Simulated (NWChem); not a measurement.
# One shape, several levels: C4H5N (pyrrole)

Aim: a comparison of 6 runs (BLYP/def2-SVP, PBE/def2-SVP, SVWN5/def2-SVP, MP2/def2-SVP, CCSD/def2-SVP, CCSD(T)/def2-SVP) of C4H5N (pyrrole). 

The results are computed with NWChem 7.3.0.

**Experimental background.**

Electron energy loss spectroscopy of the gas, at a resolution of 18 meV, places the N-H stretch $\nu_1$, the stiffest mode, at 437 meV and the N-H out-of-plane bend $\nu_{16}$, the softest, at 59 meV [2]. The C-H out-of-plane bends $\nu_{11}$, $\nu_{13}$ and $\nu_{14}$ form a group centred near 89 meV [2], a value for the unresolved group and not for a separately resolved mode. The stretch is an anharmonic fundamental, and a harmonic calculation should come out higher by roughly 20 meV.

Excitation curves of the vibrations in the same experiment show temporary anion resonances centred at about 2.45 eV, assigned to $\pi_1^*(b_1)$, and 3.5 eV, assigned to $\pi_2^*(a_2)$ [2]. These are electron attachment energies above the vacuum level; they lie in the continuum and are not to be equated with virtual orbital energies.

The positron binding energy is $165 \pm 10$ meV, from energy-resolved annihilation in the gas, where binding shifts the C-H stretch resonance down to a peak near 0.2 eV [1]. Significant annihilation also occurs over a broad range without fundamental modes, which makes the fit less certain [1].

Sources

[1] "Positron annihilation and binding in aromatic and other ring molecules" (2023, arXiv:2312.02779)
[2] "Coupling of distant parts of pyrrole molecule through virtual and resonant states" (2022, arXiv:2208.13539)

The runs below aren't set against these values.

## (1) The molecule

C4H5N has 10 atoms, charge 0, and is taken as a singlet. SMILES: `c1cc[nH]c1`. The shape is that of a PBE0-D4/def2-TZVP optimisation.

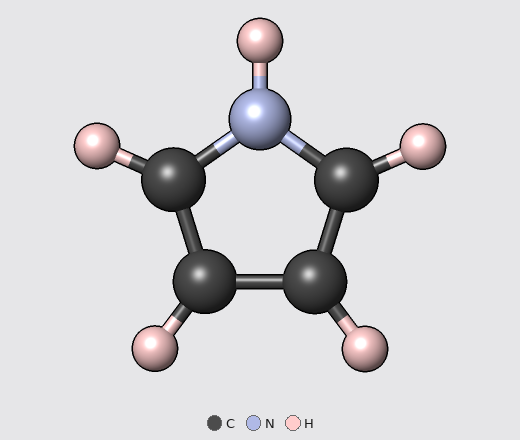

Viewed from a chosen angle; carbon dark grey, nitrogen light blue, hydrogen pink.

## (2) Energy and forces at BLYP/def2-SVP (run 1)

File struct.nw:

```
start struct
title "C4H5N"
memory stack 880 mb heap 220 mb global 1100 mb
charge 0

geometry noautosym nocenter noautoz
  C        0.384600       0.594100      -0.956400
  C        0.750200      -0.724400      -0.589800
  C        0.090300      -1.022300       0.574600
  N       -0.655400       0.066100       0.918400
  C       -0.486100       1.056300      -0.003400
  H        0.721300       1.143400      -1.821400
  H        1.421500      -1.381800      -1.119400
  H        0.092400      -1.914300       1.179700
  H       -1.241900       0.129000       1.729700
  H       -0.993800       2.002600       0.090700
end

basis spherical bse
  * library def2-SVP
end

dft
  xc becke88 lyp
  grid fine
  convergence energy 1e-08
  maxiter 100
  mulliken
end

task dft gradient
```

The run is started by

```sh
nwchem struct.nw > struct.out
```

The log of the run:

```text
[...]
          Wavefunction type:  closed shell.
          No. of atoms     :    10
          No. of electrons :    36
[...]
          Charge           :     0
          Spin multiplicity:     1
[...]
          AO basis - number of functions:    95
[...]
              XC Information
              --------------
                    Becke 1988 Exchange Functional  1.000
              Lee-Yang-Parr Correlation Functional  1.000
[...]
 d= 0,ls=0.0,diis     1   -209.8649421875 -3.72D+02  1.35D-02  5.14D-01     3.1
[...]
 d= 0,ls=0.0,diis    10   -209.9249812730 -5.28D-09  5.16D-07  5.90D-09    25.1
         Total DFT energy =     -209.924981272986
      One electron energy =     -602.482701932220
           Coulomb energy =      261.225517800854
    Exchange-Corr. energy =      -30.402672920053
 Nuclear repulsion energy =      161.734875778433
[...]
      Total Density - Mulliken Population Analysis
     ---------------------------------------------
    Atom       Charge   Shell Charges
 -----------   ------   -------------------------------------------------------
    1 C    6     5.98   1.98  0.91  0.28  2.14  0.63  0.03
    2 C    6     5.98   1.98  0.91  0.28  2.14  0.63  0.03
    3 C    6     5.97   1.98  0.91  0.23  2.13  0.66  0.05
    4 N    7     6.98   1.99  1.01  0.32  2.53  1.11  0.03
    5 C    6     5.97   1.98  0.91  0.23  2.13  0.66  0.05
    6 H    1     1.06   0.76  0.27  0.02
    7 H    1     1.06   0.76  0.27  0.02
    8 H    1     1.04   0.76  0.26  0.02
    9 H    1     0.90   0.74  0.12  0.04
   10 H    1     1.04   0.76  0.26  0.02
[...]
  wavefunction    = closed shell
                         DFT ENERGY GRADIENTS
    atom               coordinates                        gradient
                 x          y          z           x          y          z
   1 C       0.726789   1.122686  -1.807334   -0.007039  -0.001846   0.011514
   2 C       1.417672  -1.368918  -1.114560   -0.008519   0.003504   0.010011
   3 C       0.170642  -1.931867   1.085837    0.000031   0.011632  -0.007956
   4 N      -1.238526   0.124911   1.735524    0.006013  -0.000636  -0.008337
   5 C      -0.918596   1.996118  -0.006425    0.006747  -0.012439  -0.001338
   6 H       1.363059   2.160713  -3.441947   -0.003804  -0.005918   0.009577
   7 H       2.686245  -2.611223  -2.115359   -0.007427   0.007138   0.005945
   8 H       0.174611  -3.617502   2.229310   -0.000024   0.009943  -0.006747
   9 H      -2.346851   0.243775   3.268659    0.008413  -0.000909  -0.011636
  10 H      -1.878010   3.784365   0.171398    0.005610  -0.010467  -0.001034
[...]
```

It took 31 s on 1 thread of Intel Xeon Platinum 8259CL at 2.50GHz (Skylake/Cascade Lake), shared host; peak memory 0.12 GiB.

## (3) Energy and gradient at PBE/def2-SVP (run 2)

File c4h5n.nw:

```
start c4h5n
title "C4H5N gradient"
memory stack 880 mb heap 220 mb global 1100 mb

geometry units angstrom noautosym nocenter noautoz
 C     0.384600    0.594100   -0.956400
 C     0.750200   -0.724400   -0.589800
 C     0.090300   -1.022300    0.574600
 N    -0.655400    0.066100    0.918400
 C    -0.486100    1.056300   -0.003400
 H     0.721300    1.143400   -1.821400
 H     1.421500   -1.381800   -1.119400
 H     0.092400   -1.914300    1.179700
 H    -1.241900    0.129000    1.729700
 H    -0.993800    2.002600    0.090700
end

basis spherical bse
 * library def2-SVP
end

dft
 xc xpbe96 cpbe96
 grid fine
 convergence energy 1e-08
 maxiter 100
 mulliken
 noprint "final vectors analysis"
end

task dft gradient
```

The run is started by

```sh
nwchem c4h5n.nw > c4h5n.out
```

The log of the run:

```text
[...]
          Wavefunction type:  closed shell.
          No. of atoms     :    10
          No. of electrons :    36
[...]
          Charge           :     0
          Spin multiplicity:     1
[...]
          AO basis - number of functions:    95
[...]
              XC Information
              --------------
          PerdewBurkeErnzerhof Exchange Functional  1.000
            Perdew 1991 LDA Correlation Functional  1.000 local
           PerdewBurkeErnz. Correlation Functional  1.000 non-local
[...]
 d= 0,ls=0.0,diis     1   -209.7028233229 -3.71D+02  1.16D-02  4.66D-01     5.8
[...]
 d= 0,ls=0.0,diis    10   -209.7545708748 -7.50D-09  9.67D-07  1.20D-08    33.7
         Total DFT energy =     -209.754570874780
      One electron energy =     -602.432573152207
           Coulomb energy =      261.155773216907
    Exchange-Corr. energy =      -30.212646717912
 Nuclear repulsion energy =      161.734875778433
[...]
  wavefunction    = closed shell
                         DFT ENERGY GRADIENTS
    atom               coordinates                        gradient
                 x          y          z           x          y          z
   1 C       0.726789   1.122686  -1.807334   -0.005744   0.001475   0.007362
   2 C       1.417672  -1.368918  -1.114560   -0.005245  -0.000308   0.007842
   3 C       0.170642  -1.931867   1.085837    0.002007   0.004982  -0.006298
   4 N      -1.238526   0.124911   1.735524    0.001579  -0.000160  -0.002204
   5 C      -0.918596   1.996118  -0.006425    0.005044  -0.005820  -0.003371
   6 H       1.363059   2.160713  -3.441947   -0.003968  -0.006208   0.010014
   7 H       2.686245  -2.611223  -2.115359   -0.007767   0.007481   0.006206
   8 H       0.174611  -3.617502   2.229310   -0.000009   0.010480  -0.007135
   9 H      -2.346851   0.243775   3.268659    0.008172  -0.000883  -0.011303
  10 H      -1.878010   3.784365   0.171398    0.005932  -0.011040  -0.001113
[...]
```

It took 40 s on 1 thread of Intel Xeon Platinum 8259CL at 2.50GHz (Skylake/Cascade Lake), shared host; peak memory 0.12 GiB.

Runs 3 to 4 aren't shown in full; the table further down has their settings and results.

## (4) The energy at CCSD/def2-SVP (run 5)

File c4h5n.nw:

```
start c4h5n
title "C4H5N ccsd"
memory total 2200 mb
charge 0
geometry units angstroms noautosym nocenter noautoz
 C        0.384600       0.594100      -0.956400
 C        0.750200      -0.724400      -0.589800
 C        0.090300      -1.022300       0.574600
 N       -0.655400       0.066100       0.918400
 C       -0.486100       1.056300      -0.003400
 H        0.721300       1.143400      -1.821400
 H        1.421500      -1.381800      -1.119400
 H        0.092400      -1.914300       1.179700
 H       -1.241900       0.129000       1.729700
 H       -0.993800       2.002600       0.090700
end
basis spherical bse
 * library def2-SVP
end
scf
 nopen 0
 rhf
 thresh 1e-08
 maxiter 80
end
ccsd
 freeze core 5
 maxiter 60
end
task ccsd energy
```

The run is started by

```sh
nwchem c4h5n.nw > c4h5n.out
```

The log of the run:

```text
[...]
  functions       =    95
[...]
  wavefunction    = RHF
[...]
         Total SCF energy =   -208.660174572353
      One-electron energy =   -601.705515857952
      Two-electron energy =    231.310465507167
 Nuclear repulsion energy =    161.734875778433
        Time for solution =     20.1s
[...]
 Total MP2 energy:           -209.353078755144367
[...]
             energy      energy      error      ampl     ampl      Block
                                                time     time      time
[...]
 Total CCSD energy:           -209.383819990690029
[...]
```

Run time: 3.4 min. Hardware: 1 thread of Intel Xeon Platinum 8259CL at 2.50GHz (Skylake/Cascade Lake), shared host; peak memory 0.26 GiB.

## (5) A single-point energy at CCSD(T)/def2-SVP (run 6)

File input.nw:

```
echo
start input
memory 2200 mb

geometry noautosym nocenter noautoz
 C        0.384600       0.594100      -0.956400
 C        0.750200      -0.724400      -0.589800
 C        0.090300      -1.022300       0.574600
 N       -0.655400       0.066100       0.918400
 C       -0.486100       1.056300      -0.003400
 H        0.721300       1.143400      -1.821400
 H        1.421500      -1.381800      -1.119400
 H        0.092400      -1.914300       1.179700
 H       -1.241900       0.129000       1.729700
 H       -0.993800       2.002600       0.090700
end

basis spherical bse
 C library def2-SVP
 N library def2-SVP
 H library def2-SVP
end

scf
 thresh 1e-08
 maxiter 80
end

ccsd
 freeze core 5
 maxiter 60
end

task ccsd(t)
```

The run is started by

```sh
nwchem input.nw > input.out
```

The log of the run:

```text
[...]
  functions       =    95
[...]
  wavefunction    = RHF
[...]
         Total SCF energy =   -208.660174572353
      One-electron energy =   -601.705515857952
      Two-electron energy =    231.310465507167
 Nuclear repulsion energy =    161.734875778433
        Time for solution =     19.9s
[...]
 Total MP2 energy:           -209.353078755144367
[...]
             energy      energy      error      ampl     ampl      Block
                                                time     time      time
[...]
 Total CCSD energy:           -209.383819990690029
[...]
 Total CCSD+T(CCSD) energy:           -209.413648807320044
[...]
 Total CCSD(T) energy:                -209.412861280574901
[...]
```

Wall time 4.3 min (1 thread of Intel Xeon Platinum 8259CL at 2.50GHz (Skylake/Cascade Lake), shared host); peak memory 0.33 GiB.

## (6) The series

```tsv
run	level	integration grid	iteration cap	energy (Eh)	dipole moment (D)	HOMO energy (eV)	LUMO energy (eV)	wall time
1	BLYP/def2-SVP	fine	100	-209.924981	2.02	-4.74	0.54	31 s
2	PBE/def2-SVP	fine	100	-209.754571	2.04	–	–	40 s
3	SVWN5/def2-SVP	fine	100	-208.153327	2.06	-5.13	0.18	21 s
4	MP2/def2-SVP	–	80	-209.353079	2.09	-8.09	4.79	52 s
5	CCSD/def2-SVP	–	80	-209.383820	–	-8.09	4.79	3.4 min
6	CCSD(T)/def2-SVP	–	80	-209.412861	–	-8.09	4.79	4.3 min
```

## (7) What came out

```
                                          quantity          value
                               run 6: total energy  -209.41286 Eh
        run 6: HOMO energy (Hartree–Fock orbitals)       -8.09 eV
        run 6: LUMO energy (Hartree–Fock orbitals)        4.79 eV
      run 6: HOMO–LUMO gap (Hartree–Fock orbitals)       12.88 eV
run 6: correlation energy (5 core orbitals frozen)     -752.7 mEh
                             run 6: (T) correction     -29.04 mEh
```

In words: Over runs 1, 2, 3, 4 the dipole moment (its size) runs from 2.02 D (BLYP/def2-SVP) to 2.09 D (MP2/def2-SVP). Totals of different functionals can't be ranked against each other. All runs together took 10 min, the longest 4.3 min.
